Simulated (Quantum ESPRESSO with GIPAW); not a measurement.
## 19F and 67Zn NMR of ZnF2, calculated

Aim: the magnetic shielding of every site in ZnF2.

Calculated with Quantum ESPRESSO with GIPAW 8.0dev (patched build); DFT, PBEsol, plane-wave PAW (pslibrary 1.0.0 recipes), scalar-relativistic, GIPAW; a patched development version of the program.

## Step 1: Set-up

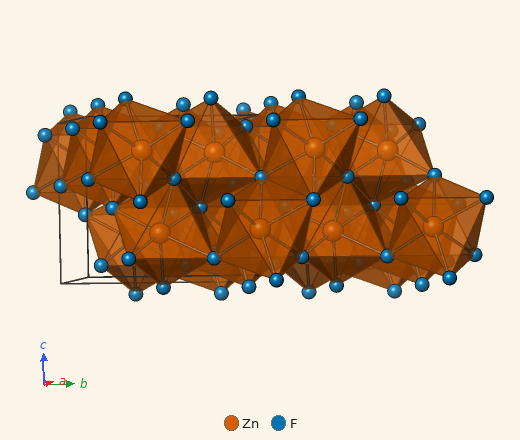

The cell as given, slightly off an axis (zinc orange, fluorine blue). 2×2×1 cells are drawn. Some periodic images of atoms are drawn too.

The cell is a computed entry of the Materials Project; it need not be the form that is stable at ambient conditions.

A relaxation of the atoms beforehand (Quantum ESPRESSO with GIPAW) moved none by more than 0.003 Å.

## Step 2: Ground state

First the ground state. The response equations take the occupied wavefunctions as exact, so conv_thr is set much tighter than for an energy. No empty states are asked for: the response is solved without them. The mesh has a spacing of 0.28 Å⁻¹ at most. The PAW files were made with ld1.x from the pslibrary 1.0.0 recipes, with GIPAW reconstruction switched on (the recipe of F slightly mended, as the packaged one fails to give a sound file).

Input file scf.in:

```
&control
  calculation = 'scf'
  prefix = 'x'
  outdir = './tmp/'
  pseudo_dir = './'
/
&system
  ibrav = 0
  nat = 12
  ntyp = 2
  ecutwfc = 55
  ecutrho = 330
  nbnd = 52
/
&electrons
  conv_thr = 1.0d-10
  mixing_beta = 0.7
  electron_maxstep = 100
/
ATOMIC_SPECIES
  Zn 65.380 Zn.pbesol-dn-kjpaw_psl.1.0.0-gipaw.UPF
  F 18.998 F.pbesol-n-kjpaw_psl.1.0.0-gipaw.UPF
CELL_PARAMETERS angstrom
  4.68134707 0.00000000 0.00000000
  0.00000000 5.65624053 0.00000000
  0.00000000 0.00000000 5.14288616
ATOMIC_POSITIONS crystal
  Zn 0.00000000 0.16262799 0.75000000
  Zn 0.50000000 0.33737201 0.25000000
  Zn 0.00000000 0.83737201 0.25000000
  Zn 0.50000000 0.66262799 0.75000000
  F 0.26851925 0.38852962 0.91941332
  F 0.76851925 0.11147038 0.08058668
  F 0.23148075 0.11147038 0.41941332
  F 0.73148075 0.38852962 0.58058668
  F 0.26851925 0.61147038 0.41941332
  F 0.76851925 0.88852962 0.58058668
  F 0.23148075 0.88852962 0.91941332
  F 0.73148075 0.61147038 0.08058668
K_POINTS automatic
  5 4 5 0 0 0
```

Started as:

```bash
$ mpirun -np 4 pw.x -nk 4 -in scf.in > scf.out
```

Log:

```text
using ibrav=0 with symmetry is DISCOURAGED, use correct ibrav instead

     bravais-lattice index     =            0
     lattice parameter (alat)  =       8.8465  a.u.
     unit-cell volume          =     918.9719 (a.u.)^3
     number of atoms/cell      =           12
     number of atomic types    =            2
     number of electrons       =       104.00
     number of Kohn-Sham states=           52
     kinetic-energy cutoff     =      55.0000  Ry
     charge density cutoff     =     330.0000  Ry
     scf convergence threshold =      1.0E-10
     mixing beta               =       0.7000
     number of iterations used =            8  plain     mixing
     Exchange-correlation= SLA-PW-PSX-PSC
                           (   1   4  10   8   0   0   0)
[...]
Zn               12.00    65.38000     Zn( 1.00)
     F                 7.00    18.99800     F ( 1.00)

      8 Sym. Ops., with inversion, found ( 6 have fractional translation)
[...]
number of k points=    27
[...]
Dense  grid:    92951 G-vectors     FFT dimensions: (  54,  64,  60)

     Smooth grid:    50567 G-vectors     FFT dimensions: (  48,  54,  48)

     Check: negative core charge=   -0.000002

     Initial potential from superposition of free atoms

     starting charge     103.9860, renormalised to     104.0000
     Starting wfcs are   68 randomized atomic wfcs

     Self-consistent Calculation

     iteration #  1     ecut=    55.00 Ry     beta= 0.70
     Davidson diagonalization with overlap
     ethr =  1.00E-02,  avg # of iterations =  2.0

     Threshold (ethr) on eigenvalues was too large:
     Diagonalizing with lowered threshold

     Davidson diagonalization with overlap
     ethr =  9.43E-04,  avg # of iterations =  1.3

     total energy              =   -1434.21000285 Ry
     estimated scf accuracy    <       0.94055861 Ry

     iteration #  2     ecut=    55.00 Ry     beta= 0.70
     Davidson diagonalization with overlap
     ethr =  9.04E-04,  avg # of iterations =  3.0

     total energy              =   -1434.49019053 Ry
     estimated scf accuracy    <       0.57470710 Ry

     iteration #  3     ecut=    55.00 Ry     beta= 0.70
[...]
total energy              =   -1434.58315866 Ry
     estimated scf accuracy    <       0.00758028 Ry

[...]
total energy              =   -1434.59165630 Ry
[...]
iteration # 13     ecut=    55.00 Ry     beta= 0.70
     Davidson diagonalization with overlap
     ethr =  3.45E-12,  avg # of iterations =  4.0

     total energy              =   -1434.59165631 Ry
     estimated scf accuracy    <          2.7E-10 Ry

     iteration # 14     ecut=    55.00 Ry     beta= 0.70
     Davidson diagonalization with overlap
     ethr =  2.57E-13,  avg # of iterations =  4.7

     End of self-consistent calculation
     [one-electron energies left out]

!    total energy              =   -1434.59165631 Ry
     total all-electron energy =    -15951.575184 Ry
     estimated scf accuracy    <          1.3E-12 Ry

     The total energy is the sum of the following terms:
     one-electron contribution =    -445.92288503 Ry
     hartree contribution      =     325.84983710 Ry
     xc contribution           =    -262.84312370 Ry
     ewald contribution        =    -593.80011209 Ry
     one-center paw contrib.   =    -457.87537258 Ry

     convergence has been achieved in  14 iterations
[...]
JOB DONE.
```

Wall time 2 min (4 MPI ranks of Arm Neoverse V1, shared host); peak memory 0.91 GiB.

It converged in 14 cycles to an estimated accuracy of 1e-12 Ry, on 27 irreducible k-points.

## Step 3: Shieldings

A uniform field breaks periodicity, so gipaw.x applies it as a wave of small q and takes the limit. It solves for the first-order states, builds the induced current and gets the field at each nucleus by Biot–Savart; the PAW spheres add what the smooth waves miss near the nuclei. pawproj makes the reconstruction use the PAW data sets' own projectors.

Input file nmr.in:

```
&inputgipaw
  job = 'nmr'
  prefix = 'x'
  tmp_dir = './tmp/'
  restart_mode = 'from_scratch'
  verbosity = 'low'
  q_gipaw = 0.01
  spline_ps = .true.
  conv_threshold = 1.0d-11
  use_nmr_macroscopic_shape = .false.
  pawproj(1) = .true.
  pawproj(2) = .true.
/
```

Started as:

```bash
$ mpirun -np 4 gipaw.x -in nmr.in > nmr.out
```

Log:

```text
[banner, memory and clock lines left out]
[a note of our patched build left out]

     Parallelizing q-star over 1 images

     IMPORTANT: XC functional enforced from input :
     Exchange-correlation= PBESOL
                           (   1   4  10   8   0   0   0)
     Any further DFT definition will be discarded
     Please, verify this is what you really want

     Check: negative core charge=   -0.000002
[...]
alpha_pv=     43.3421 eV

     spline_ps is .false., expect some extrapolation errors

     q-space interpolation up to    66.00 Rydberg

     GIPAW job: nmr
     NMR macroscopic correction: no
[...]
Computing the magnetic susceptibility     isolve=0    ethr=  0.1000E-10
     Starting from scratch
     k-point #    1 of    27      pool #  1    cpu time:       1.4
[...]
End of magnetic susceptibility calculation

     f-sum rule (1st term):
           -68.1110          0.0000          0.0000
             0.0000        -68.1196          0.0000
             0.0000          0.0000        -68.1471

     f-sum rule (2nd term):
            -3.0158          0.0000          0.0000
             0.0000         -3.0077          0.0000
             0.0000          0.0000         -2.9794

     f-sum rule (should be   -71.1072):
           -71.1268          0.0000          0.0000
             0.0000        -71.1272          0.0000
             0.0000          0.0000        -71.1264

[... susceptibilities left out ...]
     Contributions to the NMR chemical shifts: -------------------------------

     Macroscopic shape contribution in ppm:                    0.00
             0.0000          0.0000          0.0000
             0.0000          0.0000          0.0000
             0.0000          0.0000          0.0000

     Core contribution in ppm:

     Atom  1  Zn  pos: (  0.000000  0.196495  0.823943)  core sigma:        2274.59
     Atom  2  Zn  pos: (  0.500000  0.407630  0.274648)  core sigma:        2274.59
     Atom  3  Zn  pos: (  0.000000  1.011755  0.274648)  core sigma:        2274.59
     Atom  4  Zn  pos: (  0.500000  0.800621  0.823943)  core sigma:        2274.59
     Atom  5  F   pos: (  0.268519  0.469441  1.010059)  core sigma:         305.83
     Atom  6  F   pos: (  0.768519  0.134684  0.088532)  core sigma:         305.83
     Atom  7  F   pos: (  0.231481  0.134684  0.460764)  core sigma:         305.83
     Atom  8  F   pos: (  0.731481  0.469441  0.637827)  core sigma:         305.83
     Atom  9  F   pos: (  0.268519  0.738809  0.460764)  core sigma:         305.83
     Atom 10  F   pos: (  0.768519  1.073566  0.637827)  core sigma:         305.83
     Atom 11  F   pos: (  0.231481  1.073566  1.010059)  core sigma:         305.83
     Atom 12  F   pos: (  0.731481  0.738809  0.088532)  core sigma:         305.83

     Bare contribution in ppm:

     Atom  1  Zn  pos: (  0.000000  0.196495  0.823943)  bare sigma:          37.54
[...]
Atom  2  Zn  pos: (  0.500000  0.407630  0.274648)  bare sigma:          37.54
[...]
Atom  3  Zn  pos: (  0.000000  1.011755  0.274648)  bare sigma:          37.54
[...]
Atom  4  Zn  pos: (  0.500000  0.800621  0.823943)  bare sigma:          37.54
[...]
Atom  5  F   pos: (  0.268519  0.469441  1.010059)  bare sigma:          95.66
[...]
Atom  6  F   pos: (  0.768519  0.134684  0.088532)  bare sigma:          95.66
[...]
Atom  7  F   pos: (  0.231481  0.134684  0.460764)  bare sigma:          95.66
[...]
Atom  8  F   pos: (  0.731481  0.469441  0.637827)  bare sigma:          95.66
[...]
Atom  9  F   pos: (  0.268519  0.738809  0.460764)  bare sigma:          95.66
[...]
Atom 10  F   pos: (  0.768519  1.073566  0.637827)  bare sigma:          95.66
[...]
Atom 11  F   pos: (  0.231481  1.073566  1.010059)  bare sigma:          95.66
[...]
Atom 12  F   pos: (  0.731481  0.738809  0.088532)  bare sigma:          95.66
[...]
Diamagnetic contribution in ppm:

     Atom  1  Zn  pos: (  0.000000  0.196495  0.823943)  dia sigma:         215.90
[...]
Atom  2  Zn  pos: (  0.500000  0.407630  0.274648)  dia sigma:         215.90
[...]
Atom  3  Zn  pos: (  0.000000  1.011755  0.274648)  dia sigma:         215.90
[...]
Atom  4  Zn  pos: (  0.500000  0.800621  0.823943)  dia sigma:         215.90
[...]
Atom  5  F   pos: (  0.268519  0.469441  1.010059)  dia sigma:          42.94
[...]
Atom  6  F   pos: (  0.768519  0.134684  0.088532)  dia sigma:          42.94
[...]
Atom  7  F   pos: (  0.231481  0.134684  0.460764)  dia sigma:          42.94
[...]
Atom  8  F   pos: (  0.731481  0.469441  0.637827)  dia sigma:          42.94
[...]
Atom  9  F   pos: (  0.268519  0.738809  0.460764)  dia sigma:          42.94
[...]
Atom 10  F   pos: (  0.768519  1.073566  0.637827)  dia sigma:          42.94
[...]
Atom 11  F   pos: (  0.231481  1.073566  1.010059)  dia sigma:          42.94
[...]
Atom 12  F   pos: (  0.731481  0.738809  0.088532)  dia sigma:          42.94
[...]
Paramagnetic contribution in ppm:

     Atom  1  Zn  pos: (  0.000000  0.196495  0.823943)  para sigma:         966.40
[...]
Atom  2  Zn  pos: (  0.500000  0.407630  0.274648)  para sigma:         966.40
[...]
Atom  3  Zn  pos: (  0.000000  1.011755  0.274648)  para sigma:         966.40
[...]
Atom  4  Zn  pos: (  0.500000  0.800621  0.823943)  para sigma:         966.40
[...]
Atom  5  F   pos: (  0.268519  0.469441  1.010059)  para sigma:         223.35
[...]
Atom  6  F   pos: (  0.768519  0.134684  0.088532)  para sigma:         223.35
[...]
Atom  7  F   pos: (  0.231481  0.134684  0.460764)  para sigma:         223.35
[...]
Atom  8  F   pos: (  0.731481  0.469441  0.637827)  para sigma:         223.35
[...]
Atom  9  F   pos: (  0.268519  0.738809  0.460764)  para sigma:         223.35
[...]
Atom 10  F   pos: (  0.768519  1.073566  0.637827)  para sigma:         223.35
[...]
Atom 11  F   pos: (  0.231481  1.073566  1.010059)  para sigma:         223.35
[...]
Atom 12  F   pos: (  0.731481  0.738809  0.088532)  para sigma:         223.35
[...]
Paramagnetic US occ-occ contribution in ppm:

     Atom  1  Zn  pos: (  0.000000  0.196495  0.823943)  para_oo sigma:          -7.64
[...]
Atom  2  Zn  pos: (  0.500000  0.407630  0.274648)  para_oo sigma:          -7.64
[...]
Atom  3  Zn  pos: (  0.000000  1.011755  0.274648)  para_oo sigma:          -7.64
[...]
Atom  4  Zn  pos: (  0.500000  0.800621  0.823943)  para_oo sigma:          -7.64
[...]
Atom  5  F   pos: (  0.268519  0.469441  1.010059)  para_oo sigma:          -2.20
[...]
Atom  6  F   pos: (  0.768519  0.134684  0.088532)  para_oo sigma:          -2.20
[...]
Atom  7  F   pos: (  0.231481  0.134684  0.460764)  para_oo sigma:          -2.20
[...]
Atom  8  F   pos: (  0.731481  0.469441  0.637827)  para_oo sigma:          -2.20
[...]
Atom  9  F   pos: (  0.268519  0.738809  0.460764)  para_oo sigma:          -2.20
[...]
Atom 10  F   pos: (  0.768519  1.073566  0.637827)  para_oo sigma:          -2.20
[...]
Atom 11  F   pos: (  0.231481  1.073566  1.010059)  para_oo sigma:          -2.20
[...]
Atom 12  F   pos: (  0.731481  0.738809  0.088532)  para_oo sigma:          -2.20
[...]
Paramagnetic US L_R Q_R contribution in ppm:

     Atom  1  Zn  pos: (  0.000000  0.196495  0.823943)  para_lq sigma:       -1685.79
[...]
Atom  2  Zn  pos: (  0.500000  0.407630  0.274648)  para_lq sigma:       -1685.79
[...]
Atom  3  Zn  pos: (  0.000000  1.011755  0.274648)  para_lq sigma:       -1685.79
[...]
Atom  4  Zn  pos: (  0.500000  0.800621  0.823943)  para_lq sigma:       -1685.79
[...]
Atom  5  F   pos: (  0.268519  0.469441  1.010059)  para_lq sigma:        -331.15
[...]
Atom  6  F   pos: (  0.768519  0.134684  0.088532)  para_lq sigma:        -331.15
[...]
Atom  7  F   pos: (  0.231481  0.134684  0.460764)  para_lq sigma:        -331.15
[...]
Atom  8  F   pos: (  0.731481  0.469441  0.637827)  para_lq sigma:        -331.15
[...]
Atom  9  F   pos: (  0.268519  0.738809  0.460764)  para_lq sigma:        -331.15
[...]
Atom 10  F   pos: (  0.768519  1.073566  0.637827)  para_lq sigma:        -331.15
[...]
Atom 11  F   pos: (  0.231481  1.073566  1.010059)  para_lq sigma:        -331.15
[...]
Atom 12  F   pos: (  0.731481  0.738809  0.088532)  para_lq sigma:        -331.15
[...]
Total NMR chemical shifts in ppm: ---------------------------------------
     (adopting the Simpson convention for anisotropy and asymmetry)-----------

     Atom  1  Zn  pos: (  0.000000  0.196495  0.823943)  Total sigma:        1800.99
          1793.4565          0.0000         14.0550
            -0.0000       1785.9324         -0.0000
            11.2084         -0.0000       1823.5939

     Zn      1    anisotropy:     40.79    eta:    0.1077
[...]
Atom  2  Zn  pos: (  0.500000  0.407630  0.274648)  Total sigma:        1800.99
[... its tensor is left out ...]
     Atom  3  Zn  pos: (  0.000000  1.011755  0.274648)  Total sigma:        1800.99
[... its tensor is left out ...]
     Atom  4  Zn  pos: (  0.500000  0.800621  0.823943)  Total sigma:        1800.99
[... its tensor is left out ...]
     Atom  5  F   pos: (  0.268519  0.469441  1.010059)  Total sigma:         334.43
           333.6990         20.8320          8.6394
            20.2539        335.4904         -5.6395
             9.5043         -5.9185        334.0968

     F       5    anisotropy:    -37.41    eta:    0.6814
[...]
Atom  6  F   pos: (  0.768519  0.134684  0.088532)  Total sigma:         334.43
[... its tensor is left out ...]
     Atom  7  F   pos: (  0.231481  0.134684  0.460764)  Total sigma:         334.43
[... its tensor is left out ...]
     Atom  8  F   pos: (  0.731481  0.469441  0.637827)  Total sigma:         334.43
[... its tensor is left out ...]
     Atom  9  F   pos: (  0.268519  0.738809  0.460764)  Total sigma:         334.43
[... its tensor is left out ...]
     Atom 10  F   pos: (  0.768519  1.073566  0.637827)  Total sigma:         334.43
[... its tensor is left out ...]
     Atom 11  F   pos: (  0.231481  1.073566  1.010059)  Total sigma:         334.43
[... its tensor is left out ...]
     Atom 12  F   pos: (  0.731481  0.738809  0.088532)  Total sigma:         334.43
[... its tensor is left out ...]
```

It took 28 min on 4 MPI ranks; peak memory 0.46 GiB.

The f-sum rule is met to 0.020 of 71.1 (0.03 %). Converged shieldings require that this miss be small, but a small miss does not prove them.

From the symmetric part of each tensor, with principal values σ11 ≤ σ22 ≤ σ33: σ_iso is their mean, the span is σ33 − σ11 and the skew 3(σ_iso − σ22)/span. (gipaw.x prints an anisotropy in another convention.)

```
site  atom no.  atoms in cell  σ_iso (ppm)  span (ppm)   skew
  Zn         1              4         1801          42   0.86
   F         5              8        334.4        45.9  -0.26
```

The macroscopic shape term is switched off. For a spherical sample the valence susceptibility of this run would add about 9 ppm to every site, a rough estimate, since the susceptibility converges slowly and lacks part of the PAW terms. Differences within the crystal don't depend on it, but shieldings of different compounds can't be compared to better than a few ppm without it.

In this run the largest span is that of F (site symmetry 1), with principal values 309.5, 338.4 and 355.4 ppm.

67Zn also has a quadrupolar coupling here. It is not given: on PAW files the efg job of this gipaw.x leaves out the augmentation charge of neighbouring atoms and can miss by tens of per cent.

## Step 4: NMR parameters by site

Spectra are read against a reference compound, and shifts rise as shieldings fall. A slope other than one corrects for the functional's tendency to overstate or understate differences of shielding.

Shifts follow from reference lines fitted to measured solids with this functional and these files. 19F: δ = (90.2 − σ) / 1.263, zero at CFCl3, fitted to 13 measured values, from BaF2, BaLiF3, CdF2, InF3, K3YF6, KF, LiF, MgF2 and NaF and others, with a scatter of 7.2 ppm r.m.s. (this compound left out) (CaF2 and ScF3 fall off this line, as semilocal functionals put their cations' empty d or f shells too low, and are left out), on σ without the shape term. Kinds of site that fitted badly were split off after the misses were seen, so the scatter is that of the points kept.

Covalently bonded atoms count as neighbours within 1.18 times the sum of their radii. Otherwise a cation's neighbours lie within 1.2 times its shortest bond (1.3 for large cations, each anion's radius taken off where they differ), and an anion's are the cations that count it.

| site | atom no. | atoms in cell | surroundings | bonds (Å) | δ_iso (ppm) |
| --- | --- | --- | --- | --- | --- |
| Zn | 1 | 4 | ZnF6 | 1.99 to 2.08 | - |
| F | 5 | 8 | bound to Zn3 | 1.99 to 2.08 | -193.4 |

Simulated spectrum, 19F MAS at 100 kHz, 20 T (801.6 MHz), lines broadened by 2 ppm; rigid lattice, with dipolar and J couplings left out: a single narrow line at -193.4 ppm.

## Step 5: What came out

| Property | Result |
| --- | --- |
| 19F shift | -193.4 ppm |
| 67Zn shielding without shape term | 1801 ppm |

What this shows: 19F has one site (bound to Zn3), with isotropic shift -193.4 ppm. No sound run at another cutoff or mesh is at hand, so convergence rests on the f-sum rule and on experience with these files. This build of gipaw.x prints that it is not audited and that its numbers are no references by themselves. It also reports spline_ps as false although the input sets it; why was not traced.

[Banner, clock, file and message-heading lines were taken out of the pw.x and gipaw.x logs.]

[Logs are printed without paths, hosts, clocks, repeated set-up lines and the standing remarks that a program may print on its own settings, such as how far it seeks lower states.]

[Hosts, paths, dates, database ids (printed as entryN), source tags and the programs' standing remarks are cut or masked in the printed files.]

[Where no reference line passes its bar on scatter, no shift is given, so a measured shift of this compound may stand uncompared.]
